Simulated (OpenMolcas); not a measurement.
## Run report: Ti³⁺, multiconfigurational calculation

Ti³⁺, among 6 point charges of −0.75 e at 1.93 Å, octahedron (Oh), whose field is part of the energies. Computed at this level: state-averaged SS-CASPT2, IPEA shift 0.25, imaginary shift 0.1 hartree, closed shells 3s 3p correlated, active space 1 electron in the shell 3d, basis ANO-RCC-VDZP, DKH2 scalar Hamiltonian, spin-orbit coupling by RASSI with atomic mean-field integrals (OpenMolcas).

**The input**
```
&GATEWAY
Coord
1

Ti 0.0 0.0 0.0
Basis=ANO-RCC-VDZP
Group=XYZ
NoMove
AngMom=0.0 0.0 0.0
AMFI
XField
3 Angstrom 0
1.930000 0.000000 0.000000 -0.750000
0.000000 1.930000 0.000000 -0.750000
0.000000 0.000000 1.930000 -0.750000
&SEWARD
&RASSCF
FileOrb=start.orb
Symmetry=1
Spin=2
nActEl=1 0 0
Inactive=3 6
Ras2=5 0
CIRoot=5 5 1
SDav=5
CIMx=300
Iter=120 100
PrWF=0.3
OrbListing=Nothing
MaxOrb=0
>>> COPY $Project.JobIph JOB001
&RASSI
NrOfJobIphs=1 5
1 2 3 4 5
IphNames
JOB001
EJob
SpinOrbit
DIPRint=1.0
SOCoupling=1000.0
Subsets=2
Property=9
'ANGMOM' 1 'ANGMOM' 2 'ANGMOM' 3 'MLTPL  1' 1 'MLTPL  1' 2 'MLTPL  1' 3
'AMFI' 1 'AMFI' 2 'AMFI' 3
SOProperty=3
'ANGMOM' 1 'ANGMOM' 2 'ANGMOM' 3
>>> COPY JOB001 $Project.JobIph
&CASPT2
Multistate=5 1 2 3 4 5
NoMult
Frozen=2 3
IPEA=0.25
Imaginary=0.1
MaxIter=60
WThr=0.0 0.3 0.05
PrWF=0.5
NoMix
```

The file start.orb holds starting orbitals from an earlier step. A driver script formed the levels outside the program, from RASSI's spin-orbit matrix and the CASPT2 energies (for multi-state variants, the effective Hamiltonian), averaged over the components of each term or state. The log and the time are those of the CASPT2 step.

Hardware: 1 thread of Intel Xeon (Granite Rapids), 64 GiB of memory available, shared host.

Launched with:
```bash
OMP_NUM_THREADS=1 MOLCAS_MEM=1689 MOLCAS_PROJECT=a pymolcas a.inp > a.log  # once for each step of the input, in one work folder
```

**Output (extracts)**
```
--- CASPT2 ---
Orbital specifications:
      -----------------------

      Symmetry species                           1   2
                                                ag  au
      Frozen orbitals                            2   3
      Inactive orbitals                          1   3
      Active orbitals                            5   0
      Secondary orbitals                         7  13
      Deleted orbitals                           0   0
      Number of basis functions                 15  19
Type of calculation                        SS-CASPT2
      Fock operator                              state-specific
      IPEA shift                                 0.25
      Real shift                                 0.00
      Imaginary shift                            0.10
      The input orbitals will be transformed to quasi-canonical
Reference energy:        -854.7889976861
      E2 (Non-variational):      -0.2083592504
      Shift correction:          -0.0000857764
      E2 (Variational):          -0.2084450268
      Total energy:            -854.9974427129
      Residual norm:              0.0000008049
      Reference weight:           0.96086
      Contributions to the CASPT2 correlation energy
      Active & Virtual Only:          0.0000000000
      One Inactive Excited:          -0.0397955439
      Two Inactive Excited:          -0.1685637065
Reference energy:        -854.7889976861
      E2 (Non-variational):      -0.2083763212
      Shift correction:          -0.0000858170
      E2 (Variational):          -0.2084621382
      Total energy:            -854.9974598243
      Residual norm:              0.0000008039
      Reference weight:           0.96085
      Contributions to the CASPT2 correlation energy
      Active & Virtual Only:          0.0000000000
      One Inactive Excited:          -0.0398132613
      Two Inactive Excited:          -0.1685630599
::    CASPT2 Root  1     Total energy:   -854.99744271
::    CASPT2 Root  2     Total energy:   -854.99745982
::    CASPT2 Root  3     Total energy:   -854.99743730
::    CASPT2 Root  4     Total energy:   -854.98181131
::    CASPT2 Root  5     Total energy:   -854.98188978
```

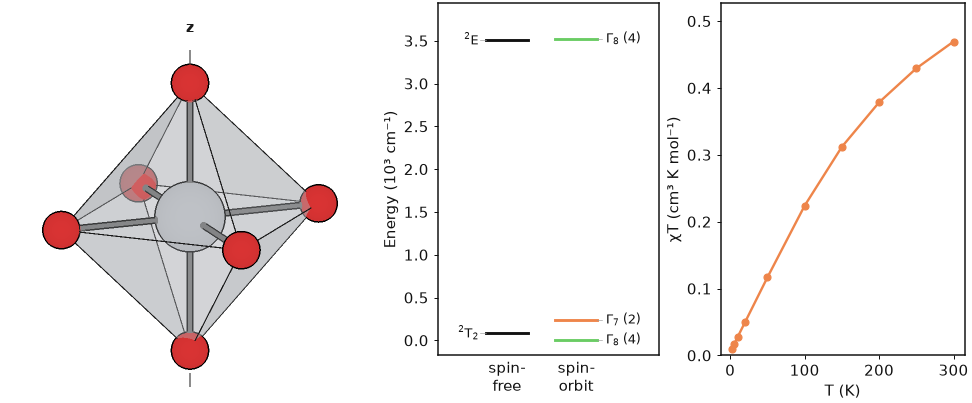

Ti³⁺ (3d) among 6 point charges of −0.75 e at 1.93 Å, arranged as: octahedron (Oh), with its levels and susceptibility. Labels give the representation in O, Td, D4 or D3 as the site allows (double group for half-integer spin) where it could be assigned and, in brackets, the degeneracy; spin-free states, where drawn, share the zero of the spin-orbit levels. Powder susceptibility by Van Vleck's formula. The ground level is Γ₈, 4-fold degenerate, 100 % from states of spin multiplicity 2. The next level lies at 233 cm⁻¹ (Γ₇). The lowest spin-free state is ²T₂, from the free-ion D term; of the same spin there follows at 3,420 cm⁻¹ (²E) above it. A ligand-field fit to the spin-free states gives |10Dq| = 3,420 cm⁻¹. χT is 0.00984 cm³ K mol⁻¹ at 2 K and 0.470 at 300 K, an effective moment of 1.94 μB.

**Summary**

| quantity | value |
| --- | --- |
| outcome | converged |
| energy of the lowest spin-free term | −854.99745 hartree |
| energy of the lowest spin-orbit level | −854.99783 hartree |
| CASPT2 correlation energy | −0.2084 hartree |
| largest spread among components of a term | 17.2 cm⁻¹ |
| lowest reference weight | 0.961 |

**Remarks**

Limits: point charges lack covalency, field too small at true ligand charges.

Cost: the OpenMolcas run behind this needed 0.32 s on one thread of Intel Xeon 6975P-C (Granite Rapids). The machine was shared with other jobs.
